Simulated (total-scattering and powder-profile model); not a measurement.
# Pair distribution function of Sb₂O₃

Senarmontite (Sb₂O₃) (space group Fd3̄m, No. 227), with a = 11.140 Å. G(r) = 4πr(ρ(r) − ρ₀) was simulated for X-rays from the atoms' positions and thermal motion, cut at Q = 18 Å⁻¹ as a measurement would be.

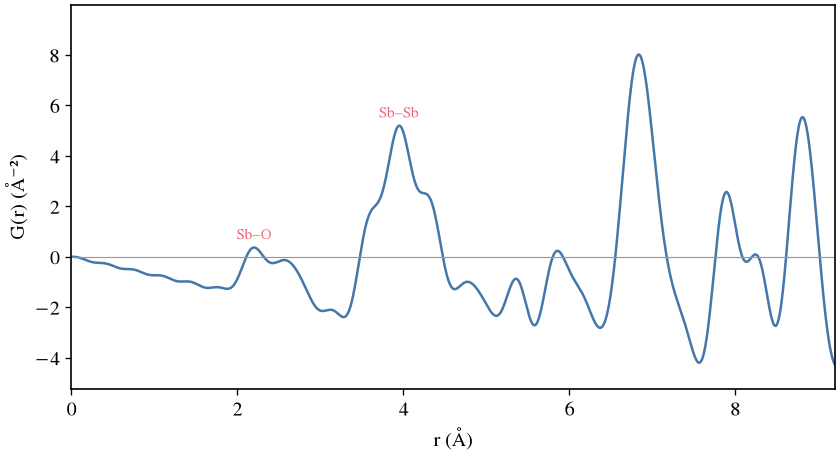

Sb–O pairs make the first peak, at 2.20 Å. In the structure Sb has three O neighbours at 2.22 Å. Next come Sb–O pairs at 2.60 Å. Below the first distance there are no pairs, so G(r) falls along −4πρ₀r, here with ρ₀ = 0.058 atoms/Å³; the ripples on that line and between the peaks come from the cut at Q = 18 Å⁻¹. With X-rays a pair counts by the product of its electrons: Sb–Sb weighs 41 times as much as O–O.
